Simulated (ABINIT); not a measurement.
# MgO: single-point calculation

MgO (P-6m2, 2 atoms in the cell), computed with Kohn-Sham DFT of a periodic cell, PBE-EpsX, SPMS NC PBE v1.0, no spin polarisation (ABINIT 10.8.3).

The structure derives from a Materials Project entry.

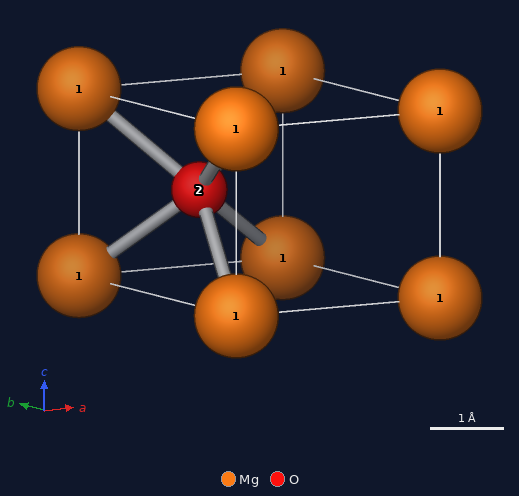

*The input geometry (ball-and-stick view of the cell of the calculation, seen at an oblique angle; atoms are numbered from 1 in the order of the input). An atom can appear more than once, as a periodic image.*

**Input**
```
# Pseudopotentials
pp_dirpath "./"
pseudos "12_Mg_10_1.9_2.0_pbe_v1.0.psp8, 08_O_6_1.2_1.4_pbe_n_v1.0.psp8"

# Structure
acell 5.5520548559 5.5520548559 5.0638613016
rprim
     1.0000000000     0.0000000000     0.0000000000
    -0.5000000000     0.8660254038     0.0000000000
     0.0000000000     0.0000000000     1.0000000000
ntypat 2
znucl 12 8
natom 2
typat 1 2
xred
     0.0000000000     0.0000000000     0.0000000000
     0.3333333333     0.6666666667     0.5000000000

# Plane-wave basis
ecut 35.0

# k points
kptopt 1
ngkpt 6 6 6
nshiftk 1
shiftk 0.0 0.0 0.0

# Exchange and correlation
ixc 41
hyb_mixing 0.2889
fockdownsampling 2 2 2

# Bands and occupations
nband 12
occopt 3
tsmear 0.05 eV

# SCF cycle
nstep 60
toldfe 1.0e-7

# Output
iomode 3
prtwf 0
prtden 0
prteig 0
prtebands 0
```

Run as:
```bash
mpirun --bind-to none -np 4 abinit run.abi > log 2>&1
```

**Log**
```
.Version 10.8.3 of ABINIT
 Symmetries : space group P-6 m 2 (#187); Bravais hP (primitive hexag.)
================================================================================
 Values of the parameters that define the memory need of the present run
     intxc =       0    ionmov =       0      iscf =       7    lmnmax =       5
     lnmax =       5     mgfft =      30  mpssoang =       3    mqgrid =    3001
     natom =       2  nloc_mem =       1    nspden =       1   nspinor =       1
    nsppol =       1      nsym =      12    n1xccc =    2501    ntypat =       2
    occopt =       3   xclevel =       2
       mpw =        1356          nfft =       27000          nkpt =          28
================================================================================
================================================================================

--------------------------------------------------------------------------------
------------- Echo of variables that govern the present computation ------------
--------------------------------------------------------------------------------
 -outvars: echo values of preprocessed input variables --------
            acell      5.5520548559E+00  5.5520548559E+00  5.0638613016E+00 Bohr
              amu      2.43050000E+01  1.59994000E+01
             ecut      3.50000000E+01 Hartree
 fockdownsampling           2       2       2
   hyb_mixing          2.8890000000E-01
              ixc          41
         kptrlatt        6    0    0      0    6    0      0    0    6
          kptrlen      3.03831678E+01
            natom           2
            nband          12
          nbandhf          12
            ngfft          30      30      30
             nkpt          28
           nkpthf          27
            nstep          60
             nsym          12
           ntypat           2
           occopt           3
        optforces           0
        optstress           0
           prtden           0
        prtebands           0
           prteig           0
            prtwf           0
            rprim      1.0000000000E+00  0.0000000000E+00  0.0000000000E+00
                      -5.0000000000E-01  8.6602540380E-01  0.0000000000E+00
                       0.0000000000E+00  0.0000000000E+00  1.0000000000E+00
          spgroup         187
           toldfe      1.00000000E-07 Hartree
           tsmear      1.83746611E-03 Hartree
            typat      1  2
          usefock           1
           xangst      0.0000000000E+00  0.0000000000E+00  0.0000000000E+00
                      -2.8936619683E-16  1.6962671584E+00  1.3398399991E+00
            xcart      0.0000000000E+00  0.0000000000E+00  0.0000000000E+00
                      -5.4682286210E-16  3.2054803657E+00  2.5319306508E+00
             xred      0.0000000000E+00  0.0000000000E+00  0.0000000000E+00
                       3.3333333333E-01  6.6666666667E-01  5.0000000000E-01
            znucl       12.00000    8.00000

================================================================================

 chkinp: Checking input parameters for consistency.

================================================================================
== DATASET  1 ==================================================================

--- !DatasetInfo
iteration_state: {dtset: 1, }
dimensions: {natom: 2, nkpt: 28, mband: 12, nsppol: 1, nspinor: 1, nspden: 1, mpw: 1356, }
cutoff_energies: {ecut:  35.0, pawecutdg:  -1.0, }
electrons: {nelect:   1.60000000E+01, charge:   0.00000000E+00, occopt:   3.00000000E+00, tsmear:   1.83746611E-03, }
meta: {optdriver: 0, ionmov: 0, optcell: 0, iscf: 7, paral_kgb: 0, }
...

 Exchange-correlation functional for the present dataset will be:
  PBE0 with alpha=0.25

 Real(R)+Recip(G) space primitive vectors, cartesian coordinates (Bohr,Bohr^-1):
 R(1)=  5.5520549  0.0000000  0.0000000  G(1)=  0.1801135  0.1039886  0.0000000
 R(2)= -2.7760274  4.8082205  0.0000000  G(2)=  0.0000000  0.2079771  0.0000000
 R(3)=  0.0000000  0.0000000  5.0638613  G(3)=  0.0000000  0.0000000  0.1974778
 Unit cell volume ucvol=  1.3518233E+02 bohr^3
 Angles (23,13,12)=  9.00000000E+01  9.00000000E+01  1.20000000E+02 degrees

 getcut: wavevector=  0.0000  0.0000  0.0000  ngfft=  30  30  30
         ecut(hartree)=     35.000   => boxcut(ratio)=   2.03044

--- Pseudopotential description ------------------------------------------------
- pspini: atom type   1  psp file is ./12_Mg_10_1.9_2.0_pbe_v1.0.psp8
    8   11    1    4       400   0.00000      pspcod,pspxc,lmax,lloc,mmax,r2well
    3.99000000000000    0.00000000000000    0.00000000000000   rchrg,fchrg,qchrg
     nproj     2     2
     extension_switch     1

- pspini: atom type   2  psp file is ./08_O_6_1.2_1.4_pbe_n_v1.0.psp8
    8   11    2    4       600   0.00000      pspcod,pspxc,lmax,lloc,mmax,r2well
    5.99000000000000    4.00000000000000    0.00000000000000   rchrg,fchrg,qchrg
     nproj     2     2     1
     extension_switch     1

   2.19634568E+02                                ecore*ucvol(ha*bohr**3)
--------------------------------------------------------------------------------

================================================================================

--- !BeginCycle
iteration_state: {dtset: 1, }
solver: {iscf: 7, nstep: 60, nline: 4, wfoptalg: 0, }
tolerances: {toldfe: 1.00E-07, }
...

     iter   Etot(hartree)      deltaE(h)  residm     vres2
 ETOT  1  -70.100697619807    -7.010E+01 8.984E-02 4.837E+01
 ETOT  2  -72.617565474545    -2.517E+00 9.889E-04 1.833E+02
 ETOT  3  -72.609805987123     7.759E-03 5.605E-03 2.018E+02
 ETOT  4  -72.020365548514     5.894E-01 1.823E-02 1.964E+03
 ETOT  5  -72.569573318626    -5.492E-01 3.933E-02 1.346E+02
 ETOT  6  -72.522915789347     4.666E-02 9.744E-02 4.809E+02
 ETOT  7  -72.643613316773    -1.207E-01 2.085E-03 7.323E+01
 ETOT  8  -72.669153298570    -2.554E-02 3.447E-03 3.287E+01
 ETOT  9  -72.674347919143    -5.195E-03 9.808E-04 2.297E+01
 ETOT 10  -72.676849371383    -2.501E-03 6.724E-04 1.374E+01
 ETOT 11  -72.681005080266    -4.156E-03 3.215E-04 9.236E-01
 ETOT 12  -72.681548425127    -5.433E-04 6.322E-05 2.079E+00
 ETOT 13  -72.681678670719    -1.302E-04 2.125E-05 1.789E+00
 ETOT 14  -72.682258217469    -5.795E-04 4.598E-05 1.685E-02
 ETOT 15  -72.682221243564     3.697E-05 3.283E-05 9.652E-04
 ETOT 16  -72.682207324007     1.392E-05 1.876E-05 3.375E-03
 ETOT 17  -72.682197896599     9.427E-06 1.794E-05 3.151E-03
 ETOT 18  -72.682197743719     1.529E-07 1.378E-05 1.941E-03
 ETOT 19  -72.682199156461    -1.413E-06 1.078E-05 8.061E-04
 ETOT 20  -72.682206033925    -6.877E-06 1.090E-05 3.234E-04
 ETOT 21  -72.682205588569     4.454E-07 6.611E-06 5.854E-05
 ETOT 22  -72.682204672299     9.163E-07 6.840E-06 7.687E-06
 ETOT 23  -72.682203667707     1.005E-06 4.324E-06 3.618E-06
 ETOT 24  -72.682203680620    -1.291E-08 4.312E-06 1.881E-08
 ETOT 25  -72.682203837444    -1.568E-07 2.719E-06 1.747E-07
 ETOT 26  -72.682203897530    -6.009E-08 2.650E-06 1.625E-07
 ETOT 27  -72.682203900683    -3.153E-09 2.584E-06 9.919E-08

 At SCF step   27, etot is converged :
  for the second time, diff in etot=  3.153E-09 < toldfe=  1.000E-07

--- !ResultsGS
iteration_state: {dtset: 1, }
comment   : Summary of ground state results
lattice_vectors:
- [  5.5520549,   0.0000000,   0.0000000, ]
- [ -2.7760274,   4.8082205,   0.0000000, ]
- [  0.0000000,   0.0000000,   5.0638613, ]
lattice_lengths: [   5.55205,    5.55205,    5.06386, ]
lattice_angles: [ 90.000,  90.000, 120.000, ] # degrees, (23, 13, 12)
lattice_volume:   1.3518233E+02
convergence: {deltae: -3.153E-09, res2:  9.919E-08, residm:  2.584E-06, diffor:  0.000E+00, }
etotal    :  -7.26822039E+01
entropy   :   0.00000000E+00
fermie    :   1.84105910E-01
cartesian_stress_tensor: null
pressure_GPa: null
xred      :
- [  0.0000E+00,   0.0000E+00,   0.0000E+00, Mg]
- [  3.3333E-01,   6.6667E-01,   5.0000E-01,  O]
cartesian_forces: null
force_length_stats: {min: null, max: null, mean: null, }
...

 Integrated electronic density in atomic spheres:
 ------------------------------------------------
 Atom  Sphere_radius  Integrated_density
    1        2.00000          8.34712680
    2        2.00000          6.31263608
================================================================================

 ----iterations are completed or convergence reached----

 Mean square residual over all n,k,spin=   12.765E-09; max=  25.843E-07
 reduced coordinates (array xred) for    2 atoms
       0.000000000000      0.000000000000      0.000000000000
       0.333333333333      0.666666666667      0.500000000000

 cartesian coordinates (angstrom) at end:
    1      0.00000000000000     0.00000000000000     0.00000000000000
    2     -0.00000000000000     1.69626715835724     1.33983999908120
 length scales=  5.552054855900  5.552054855900  5.063861301600 bohr
              =  2.938020901432  2.938020901432  2.679679998162 angstroms
 Fermi (or HOMO) energy (hartree) =   0.18411   Average Vxc (hartree)=  -0.30801
 Eigenvalues (hartree) for nkpt=  28  k points:
 kpt#   1, nband= 12, wtk=  0.00463, kpt=  0.0000  0.0000  0.0000 (reduced coord)
  -2.75688   -1.42321   -1.42321   -1.42048   -0.57602    0.11041    0.11041    0.11665
   0.34710    0.68355    0.82512    0.82512
      occupation numbers for kpt#   1
   2.00000    2.00000    2.00000    2.00000    2.00000    2.00000    2.00000    2.00000
   0.00000    0.00000    0.00000    0.00000
 prteigrs : prtvol=0 or 1, do not print more k-points.

--- !EnergyTerms
iteration_state     : {dtset: 1, }
comment             : Components of total free energy in Hartree
kinetic             :  3.87039086260661E+01
hartree             :  1.82466615886066E+01
xc                  : -8.62439536660803E+00
Ewald energy        : -4.60386634103058E+01
psp_core            :  1.62472836811407E+00
local_psp           : -6.55420048060931E+01
non_local_psp+x     : -1.10524389004625E+01
internal            : -7.26822039006826E+01
'-kT*entropy'       :  1.39874905796924E-16
total_energy        : -7.26822039006826E+01
...

--- !EnergyTermsDC
iteration_state     : {dtset: 1, }
comment             : '"Double-counting" decomposition of free energy'
band_energy         : -1.48305366262567E+01
Ewald energy        : -4.60386634103058E+01
psp_core            :  1.62472836811407E+00
xc_dc               : -1.34377181245936E+01
internal            : -7.26821897930421E+01
'-kT*entropy'       :  1.39874905796924E-16
total_energy_dc     : -7.26821897930421E+01
...

== END DATASET(S) ==============================================================
================================================================================

 -outvars: echo values of variables after computation  --------
            acell      5.5520548559E+00  5.5520548559E+00  5.0638613016E+00 Bohr
           etotal     -7.2682203901E+01
            fcart      9.9999999999E+99  9.9999999999E+99  9.9999999999E+99
                       9.9999999999E+99  9.9999999999E+99  9.9999999999E+99
            rprim      1.0000000000E+00  0.0000000000E+00  0.0000000000E+00
                      -5.0000000000E-01  8.6602540380E-01  0.0000000000E+00
                       0.0000000000E+00  0.0000000000E+00  1.0000000000E+00
           strten      9.9999999999E+99  9.9999999999E+99  9.9999999999E+99
                       9.9999999999E+99  9.9999999999E+99  9.9999999999E+99
           xangst      0.0000000000E+00  0.0000000000E+00  0.0000000000E+00
                      -2.8936619683E-16  1.6962671584E+00  1.3398399991E+00
             xred      0.0000000000E+00  0.0000000000E+00  0.0000000000E+00
                       3.3333333333E-01  6.6666666667E-01  5.0000000000E-01
 Calculation completed.
```

**Results in brief**

- outcome: converged
- space group (tolerance 0.01 Å): P-6m2 (187)
- electrons treated: 16
- free energy: −1977.7835 eV
- Fermi energy: 5.010 eV
- gap on the k-point mesh: 5.86 eV
- hardware: 4 threads of Arm Neoverse V2, 24 GiB of memory available, shared host
- wall time: 13 min (CPU time 52 min)
- peak memory: 0.28 GiB

**Notes**

Points of doubt noted for this run: coarse exchange mesh; cutoff too low for stress.
